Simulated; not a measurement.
# SiNHO (singlet): one geometry, many settings

What do other methods and options give for SiNHO (singlet) at this geometry, and how long do they take?

Program: an electronic-structure code, Gaussian basis. Level of theory: the settings change from run to run. These are calculated values, not measurements.

12 further runs of the same task are left out: 6 that didn't finish, 6 set aside as unsound or not needed.

## Step 1: The geometry

The geometry is a PBE0/def2-TZVP stationary point (not a proven minimum).

4 atoms, charge 0, spin multiplicity 1.

Atoms are counted from 1 here; the program's logs count them from 0.

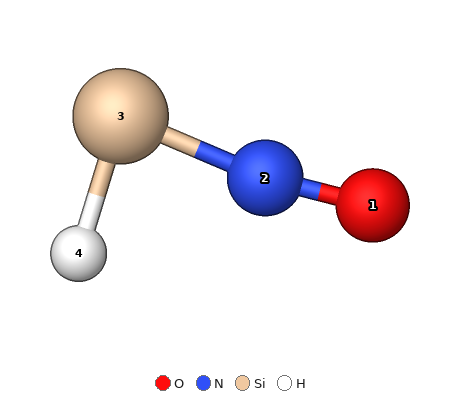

The structure; oxygen red, nitrogen blue, silicon light orange, hydrogen white; atoms are numbered from 1 in the order of the file.

## Step 2: MP2 on RHF/6-31G

in.yaml reads:

```yaml
crystal:
  periodic: [false, false, false]
  atoms:
    - {symbol: O, position_ang: [0.000000, -0.000738, 1.661095]}
    - {symbol: N, position_ang: [0.000000, 0.069164, 0.495130]}
    - {symbol: Si, position_ang: [0.000000, -0.085416, -1.152554]}
    - {symbol: H, position_ang: [0.000000, 1.430644, -1.132611]}
basis:
  gaussian: {orbitals: 6-31G}
magnetization: {spin_polarized: false}
correlation: {method: mp2, electrons: outside_noble_gas}
```

On the command line:

```sh
$ dft run in.yaml --threads 1 --pin off --events-out ev --progress --plain --max-ram 2393MiB
```

The program printed:

```text
Functional definition: HF
  name "HF"
  cite "Fock, Z. Phys. 61, 126 (1930) doi:10.1007/BF01340294"
  parent pbe
  exchange = exact_x
  correlation = 0
384 factors; integrals over basis functions are off by at most 2.0e-4 eV
mean field evaluation 1: about -11387.6328 eV, gradient 2.1e1 eV
mean field evaluation 2: about -11387.6525 eV, gradient 2.1e1 eV
mean field evaluation 4: about -11389.2913 eV, gradient 3.4e0 eV
mean field evaluation 8: about -11389.5580 eV, gradient 1.4e-1 eV
mean field evaluation 16: about -11389.2874 eV, gradient 7.1e0 eV
mean field -11389.55641997 eV, -418.5584783154 hartree, gradient 7.3e-6 eV, S^2 0.000000; 1 other end points of the search recorded, 0 dependent functions left out; unrestricted orbitals would lower it
7 core orbitals not correlated: weight in the atoms' cores, before any rotation towards them, 1.000 or more for the frozen orbitals, at most 0.000 for the correlated occupied ones
reference -11389.55641997 eV, -418.5584783154 hartree; 8, 8 occupied and 18, 18 virtual orbitals, 384 factors
second order -8.11898811 eV of doubles, -0.00000000 eV of singles
Total energy: -11397.67540809 eV, -418.8568456253 hartree
```

Run time: 0.21 s. Hardware: 1 thread of Arm Neoverse V2, shared host.

## Step 3: MRCISD+Q(6,7)/6-31G

Changes to in.yaml since step 2:

```diff
@@ -9,3 +9,3 @@
   gaussian: {orbitals: 6-31G}
-magnetization: {spin_polarized: false}
-correlation: {method: mp2, electrons: outside_noble_gas}
+correlation: {method: fic_mrcisd_q, electrons: outside_noble_gas, active_space: {window: {electrons: 6, orbitals: 7}}}
+scf: {lower_state_search: off}
```

Launched as before.

The program printed, shortened:

```text
Functional definition: HF
  name "HF"
  cite "Fock, Z. Phys. 61, 126 (1930) doi:10.1007/BF01340294"
  parent pbe
[...]
384 factors; integrals over basis functions are off by at most 2.0e-4 eV
[...]
mean field -11389.55641997 eV, -418.5584783154 hartree, gradient 7.3e-6 eV, S^2 0.000000; 0 other end points of the search recorded, 0 dependent functions left out
reference -11389.55641997 eV, -418.5584783154 hartree; 15, 15 occupied and 18, 18 virtual orbitals, 384 factors
state -11391.77365781 eV, -418.6399603032 hartree
contracted CI cycle   1: correlation 0.00000000 eV, 0.0000000000 hartree, residual 2.34e1 eV
contracted CI cycle   2: correlation -5.87293356 eV, -0.2158263276 hartree, residual 4.44e0 eV
contracted CI cycle   3: correlation -6.18129022 eV, -0.2271582258 hartree, residual 1.52e0 eV
contracted CI cycle   4: correlation -6.22081492 eV, -0.2286107318 hartree, residual 5.81e-1 eV
contracted CI cycle   5: correlation -6.22705590 eV, -0.2288400836 hartree, residual 2.73e-1 eV
contracted CI cycle   6: correlation -6.22827963 eV, -0.2288850546 hartree, residual 1.04e-1 eV
contracted CI cycle   7: correlation -6.22844637 eV, -0.2288911824 hartree, residual 3.69e-2 eV
contracted CI cycle   8: correlation -6.22846797 eV, -0.2288919761 hartree, residual 1.16e-2 eV
contracted CI cycle   9: correlation -6.22847020 eV, -0.2288920582 hartree, residual 3.94e-3 eV
contracted CI cycle  10: correlation -6.22847046 eV, -0.2288920677 hartree, residual 1.30e-3 eV
state -11391.77365781 eV, -418.6399603032 hartree; corrected -11398.55147616 eV, -418.8890405331 hartree
Total energy: -11398.55147616 eV, -418.8890405331 hartree
Checks for a lower state left out: stability, starts, cluster_reference, orbital_swaps, neighbouring_geometries, increment
```

It took 1.6 s on 1 thread of Arm Neoverse V2, shared host.

From the report: 625 determinants; active occupations 1.96, 1.88, 1.87, 0.13, 0.12, 0.03, 0.01.

## Step 4: CCSD on RHF/cc-pVDZ

Changes to in.yaml since step 3:

```diff
@@ -8,4 +8,5 @@
 basis:
-  gaussian: {orbitals: 6-31G}
-correlation: {method: fic_mrcisd_q, electrons: outside_noble_gas, active_space: {window: {electrons: 6, orbitals: 7}}}
-scf: {lower_state_search: off}
+  gaussian: {orbitals: cc-pVDZ}
+magnetization: {spin_polarized: false}
+correlation: {method: ccsd, electrons: all}
+scf: {omitted_lower_state_checks: [cluster_reference]}
```

The command is unchanged.

The program printed, shortened:

```text
Functional definition: HF
  name "HF"
  cite "Fock, Z. Phys. 61, 126 (1930) doi:10.1007/BF01340294"
  parent pbe
[...]
493 factors; integrals over basis functions are off by at most 1.3e-3 eV
[...]
mean field -11393.07871709 eV, -418.6879203469 hartree, gradient 1.7e-6 eV, S^2 0.000000; 1 other end points of the search recorded, 0 dependent functions left out; unrestricted orbitals would lower it
reference -11393.07871709 eV, -418.6879203469 hartree; 15, 15 occupied and 36, 36 virtual orbitals, 493 factors
second order -12.33227162 eV of doubles, -0.00000000 eV of singles
cycle   1  -12.15513090 eV  change    1.8e-1 eV  update   1.5e-1
[...]
cycle  13  -12.95998600 eV  change    3.2e-6 eV  update   8.1e-6
Total energy: -11406.03870309 eV, -419.1641910478 hartree
Checks for a lower state left out: cluster_reference
```

Wall time 0.87 s (1 thread of Arm Neoverse V2, shared host).

From the report: correlation -12.9600 eV; T1 0.035; largest double amplitude 0.11.

## Step 5: CASCI(4,6)/STO-3G

Changes to in.yaml since step 4:

```diff
@@ -8,5 +8,5 @@
 basis:
-  gaussian: {orbitals: cc-pVDZ}
-magnetization: {spin_polarized: false}
-correlation: {method: ccsd, electrons: all}
-scf: {omitted_lower_state_checks: [cluster_reference]}
+  gaussian: {orbitals: STO-3G, fitting: {mean_field: def2-universal-jkfit}}
+correlation: {active_space: {window: {electrons: 4, orbitals: 6}, fixed_orbitals: true}}
+scf: {lower_state_search: light}
+output: {forces: true}
```

Same command.

The program printed, shortened:

```text
Functional definition: HF
  name "HF"
  cite "Fock, Z. Phys. 61, 126 (1930) doi:10.1007/BF01340294"
  parent pbe
[...]
300 factors; integrals over basis functions are off by at most 7.5e-3 eV
[...]
mean field -11255.15627094 eV, -413.6193639383 hartree, gradient 1.4e-6 eV, S^2 0.000000; 0 other end points of the search recorded, 0 dependent functions left out
reference -11255.15627094 eV, -413.6193639383 hartree; 15, 15 occupied and 5, 5 virtual orbitals, 300 factors
state -11256.58931719 eV, -413.6720274163 hartree
[...]
Total energy: -11256.58931719 eV, -413.6720274163 hartree
Atom 0 at     0.000000    -0.000738     1.661095 Å, force     0.000000    -0.631971     5.939854 eV/Å
Atom 1 at     0.000000     0.069164     0.495130 Å, force    -0.000000     0.237611    -6.269616 eV/Å
Atom 2 at     0.000000    -0.085416    -1.152554 Å, force     0.000000     1.787443     0.955223 eV/Å
Atom 3 at     0.000000     1.430644    -1.132611 Å, force    -0.000000    -1.393084    -0.625461 eV/Å
Dipole moment:    -0.000000    -0.084153    -0.291126 e Å
```

It took 0.09 s on 1 thread of Arm Neoverse V2, shared host.

From the report: 113 determinants; active occupations 1.90, 1.86, 0.13, 0.10, 0.01, 0.00.

## Step 6: CISD/6-31G*

in.yaml reads:

```yaml
crystal:
  periodic: [false, false, false]
  atoms:
    - {symbol: O, position_ang: [0.000000, -0.000738, 1.661095]}
    - {symbol: N, position_ang: [0.000000, 0.069164, 0.495130]}
    - {symbol: Si, position_ang: [0.000000, -0.085416, -1.152554]}
    - {symbol: H, position_ang: [0.000000, 1.430644, -1.132611]}
basis:
  gaussian: {orbitals: "6-31G*"}
correlation: {active_space: {ras: {orbitals: [8, 0, 36], electrons: 16, max_holes: 2, max_particles: 2}, fixed_orbitals: true}}
output: {forces: true}
```

The command is unchanged.

The program printed, shortened:

```text
Functional definition: HF
  name "HF"
  cite "Fock, Z. Phys. 61, 126 (1930) doi:10.1007/BF01340294"
  parent pbe
[...]
462 factors; integrals over basis functions are off by at most 9.9e-4 eV
[...]
mean field -11392.33539709 eV, -418.6606038410 hartree, gradient 1.2e-6 eV, S^2 0.000000; 1 other end points of the search recorded, 0 dependent functions left out
reference -11392.33539709 eV, -418.6606038410 hartree; 15, 15 occupied and 36, 36 virtual orbitals, 462 factors
state -11403.01620840 eV, -419.0531164167 hartree
[...]
Total energy: -11403.01620840 eV, -419.0531164167 hartree
Atom 0 at     0.000000    -0.000738     1.661095 Å, force    -0.000000     0.046282     1.308983 eV/Å
Atom 1 at     0.000000     0.069164     0.495130 Å, force     0.000000    -0.176236    -0.681778 eV/Å
Atom 2 at     0.000000    -0.085416    -1.152554 Å, force    -0.000000     0.177195    -0.517345 eV/Å
Atom 3 at     0.000000     1.430644    -1.132611 Å, force    -0.000000    -0.047242    -0.109860 eV/Å
Dipole moment:    -0.000000     0.068642    -0.192383 e Å
```

Wall time 2.6 s (1 thread of Arm Neoverse V2, shared host).

From the report: 61,953 determinants.

## Step 7: MP2 on RHF/def2-SVPD

Changes to in.yaml since step 6:

```diff
@@ -8,4 +8,5 @@
 basis:
-  gaussian: {orbitals: "6-31G*"}
-correlation: {active_space: {ras: {orbitals: [8, 0, 36], electrons: 16, max_holes: 2, max_particles: 2}, fixed_orbitals: true}}
-output: {forces: true}
+  gaussian: {orbitals: def2-SVPD}
+magnetization: {spin_polarized: false}
+correlation: {method: mp2, electrons: outside_noble_gas}
+scf: {lower_state_search: off}
```

Same command.

The program printed, shortened:

```text
Functional definition: HF
  name "HF"
  cite "Fock, Z. Phys. 61, 126 (1930) doi:10.1007/BF01340294"
  parent pbe
[...]
728 factors; integrals over basis functions are off by at most 1.0e-3 eV
[...]
mean field -11387.69539561 eV, -418.4900869316 hartree, gradient 1.4e-6 eV, S^2 0.000000; 0 other end points of the search recorded, 0 dependent functions left out
7 core orbitals not correlated: weight in the atoms' cores, before any rotation towards them, 1.000 or more for the frozen orbitals, at most 0.000 for the correlated occupied ones
reference -11387.69539561 eV, -418.4900869316 hartree; 8, 8 occupied and 60, 60 virtual orbitals, 728 factors
second order -12.46631314 eV of doubles, -0.00000000 eV of singles
Total energy: -11400.16170876 eV, -418.9482154897 hartree
Checks for a lower state left out: stability, starts, cluster_reference, orbital_swaps, neighbouring_geometries, increment
```

Wall time 0.39 s (1 thread of Arm Neoverse V2, shared host).

## Step 8: BCCD(T)/cc-pVDZ

Changes to in.yaml since step 7:

```diff
@@ -8,5 +8,5 @@
 basis:
-  gaussian: {orbitals: def2-SVPD}
+  gaussian: {orbitals: cc-pVDZ, point_charges: [{charge: -0.50, position_ang: [3.996, -0.753, 0.757]}]}
 magnetization: {spin_polarized: false}
-correlation: {method: mp2, electrons: outside_noble_gas}
-scf: {lower_state_search: off}
+hamiltonian: {xc: {name: r2SCAN}}
+correlation: {method: bccd_t, electrons: all}
```

The command is unchanged.

The program printed, shortened:

```text
Functional definition: r2SCAN
  name "r2SCAN"
  cite "Furness, Kaplan, Ning, Perdew & Sun, J. Phys. Chem. Lett. 11, 8208 (2020) doi:10.1021/acs.jpclett.0c02405"
  cite "Furness, Kaplan, Ning, Perdew & Sun, J. Phys. Chem. Lett. 11, 9248 (2020) doi:10.1021/acs.jpclett.0c03077"
  parent r2scan
[...]
493 factors; integrals over basis functions are off by at most 1.3e-3 eV
[...]
mean field -11425.47667294 eV, -419.8785232644 hartree, gradient 1.6e-6 eV, S^2 0.000000; 1 other end points of the search recorded, 0 dependent functions left out
reference -11391.94187028 eV, -418.6461419974 hartree; 15, 15 occupied and 36, 36 virtual orbitals, 493 factors
second order -14.43084489 eV of doubles, -0.63504907 eV of singles
cycle   1  -12.74326087 eV  change     2.3e0 eV  update   2.3e-1
[...]
cycle  13  -14.01406362 eV  change    1.1e-5 eV  update   1.9e-5
perturbative correction -0.74268969 eV, -0.0272933428 hartree
Total energy: -11406.69862360 eV, -419.1884426793 hartree
```

Wall time 4.4 s (1 thread of Arm Neoverse V2, shared host).

From the report: correlation -14.7568 eV; largest double amplitude 0.12.

## Step 9: CISD/cc-pVDZ

in.yaml reads:

```yaml
crystal:
  periodic: [false, false, false]
  atoms:
    - {symbol: O, position_ang: [0.000000, -0.000738, 1.661095]}
    - {symbol: N, position_ang: [0.000000, 0.069164, 0.495130]}
    - {symbol: Si, position_ang: [0.000000, -0.085416, -1.152554]}
    - {symbol: H, position_ang: [0.000000, 1.430644, -1.132611]}
basis:
  gaussian: {orbitals: cc-pVDZ}
correlation: {active_space: {ras: {orbitals: [8, 0, 36], electrons: 16, max_holes: 2, max_particles: 2}, fixed_orbitals: true}}
accuracy: high
output: {forces: true}
```

Launched as before.

The program printed, shortened:

```text
Functional definition: HF
  name "HF"
  cite "Fock, Z. Phys. 61, 126 (1930) doi:10.1007/BF01340294"
  parent pbe
[...]
1064 factors; integrals over basis functions are off by at most 3.8e-9 eV
[...]
mean field -11393.07882733 eV, -418.6879243981 hartree, gradient 1.9e-8 eV, S^2 0.000000; 1 other end points of the search recorded, 0 dependent functions left out
reference -11393.07882733 eV, -418.6879243981 hartree; 15, 15 occupied and 36, 36 virtual orbitals, 1064 factors
state -11404.13585429 eV, -419.0942626441 hartree
[...]
Total energy: -11404.13585429 eV, -419.0942626441 hartree
Atom 0 at     0.000000    -0.000738     1.661095 Å, force    -0.000000     0.099569     0.310119 eV/Å
Atom 1 at     0.000000     0.069164     0.495130 Å, force     0.000000    -0.171282     1.093847 eV/Å
Atom 2 at     0.000000    -0.085416    -1.152554 Å, force    -0.000000     0.051701    -1.274014 eV/Å
Atom 3 at     0.000000     1.430644    -1.132611 Å, force     0.000000     0.020012    -0.129952 eV/Å
Dipole moment:     0.000000     0.040788    -0.174009 e Å
```

It took 3.9 s on 1 thread of Arm Neoverse V2, shared host.

From the report: 61,345 determinants.

## Step 10: BCCD(T) on UHF/cc-pVDZ

Changes to in.yaml since step 9:

```diff
@@ -9,4 +9,4 @@
   gaussian: {orbitals: cc-pVDZ}
-correlation: {active_space: {ras: {orbitals: [8, 0, 36], electrons: 16, max_holes: 2, max_particles: 2}, fixed_orbitals: true}}
-accuracy: high
-output: {forces: true}
+magnetization: {spin_polarized: true, initial_magnetization: 0}
+hamiltonian: {pseudopotentials: {relativity: scalar}}
+correlation: {method: bccd_t, electrons: valence}
```

The command is unchanged.

The program printed, shortened:

```text
Functional definition: HF
  name "HF"
  cite "Fock, Z. Phys. 61, 126 (1930) doi:10.1007/BF01340294"
  parent pbe
[...]
493 factors; integrals over basis functions are off by at most 1.3e-3 eV
[...]
mean field -11410.21535958 eV, -419.3176803429 hartree, gradient 1.9e-6 eV, S^2 0.884546; 15 other end points of the search recorded, 0 dependent functions left out
determinant -11410.21535958 eV, -419.3176803429 hartree, with singles and doubles -11422.37704005 eV, -419.7646138564 hartree
determinant -11409.87550507 eV, -419.3051909199 hartree, with singles and doubles -11421.46426771 eV, -419.7310700920 hartree
determinant -11409.74106815 eV, -419.3002504544 hartree, with singles and doubles -11422.23269066 eV, -419.7593091143 hartree
determinant -11410.21535958 eV, -419.3176803429 hartree, with singles and doubles -11422.52525026 eV, -419.7700604815 hartree
determinant -11409.74106815 eV, -419.3002504544 hartree, with singles and doubles -11422.33501923 eV, -419.7630696198 hartree
7 core orbitals not correlated: weight in the atoms' cores, before any rotation towards them, 1.000 or more for the frozen orbitals, at most 0.000 for the correlated occupied ones
reference -11410.21535958 eV, -419.3176803429 hartree; 8, 8 occupied and 36, 36 virtual orbitals, 493 factors
second order -11.20509032 eV of doubles, -0.00000000 eV of singles
cycle   1  -12.08031251 eV  change    2.3e-1 eV  update   1.1e-1
[...]
cycle  22  -12.28359564 eV  change   -7.0e-6 eV  update   3.9e-6
perturbative correction -0.73907421 eV, -0.0271604761 hartree
Total energy: -11423.23802943 eV, -419.7962546327 hartree
Relativity: scalar
```

Wall time 12 s (1 thread of Arm Neoverse V2, shared host).

From the report: ⟨S²⟩ of the determinant 0.885 (pure singlet: 0.00); correlation -13.0227 eV; largest double amplitude 0.12. The determinant is far from a pure spin state, so its energy mixes those of several spin states (harmless only where they are near-degenerate, as at dissociation).

## Step 11: All runs side by side

| level | correlated | functions | energy (eV) | time |
| --- | --- | --- | --- | --- |
| MP2 on RHF/6-31G | outside noble gas | 33 | -11397.6754 | 0.21 s |
| MRCISD+Q(6,7)/6-31G | outside noble gas | 33 | -11398.5515 | 1.6 s |
| CCSD on RHF/cc-pVDZ | all | 51 | -11406.0387 | 0.87 s |
| CASCI(4,6)/STO-3G |  | 20 | -11256.5893 | 0.09 s |
| CISD/6-31G* | outside noble gas | 51 | -11403.0162 | 2.6 s |
| MP2 on RHF/def2-SVPD | outside noble gas | 75 | -11400.1617 | 0.39 s |
| BCCD(T)/cc-pVDZ (beside a point charge, on r2SCAN orbitals) | all | 51 | -11406.6986 | 4.4 s |
| CISD/cc-pVDZ | outside noble gas | 51 | -11404.1359 | 3.9 s |
| BCCD(T) on UHF/cc-pVDZ (relativity set) | valence | 51 | -11423.2380 | 12 s |

## Step 12: What came out

| quantity | value |
| --- | --- |
| runs | 9 |
| quickest | CASCI(4,6)/STO-3G, 0.09 s |
| slowest | BCCD(T) on UHF/cc-pVDZ (relativity set), 12 s |

Total energies in different bases, with other cores or another treatment of relativity can't be set against each other. BCCD(T) on UHF/cc-pVDZ (relativity set) took 134 times as long as CASCI(4,6)/STO-3G; the jobs differ in more than the method.
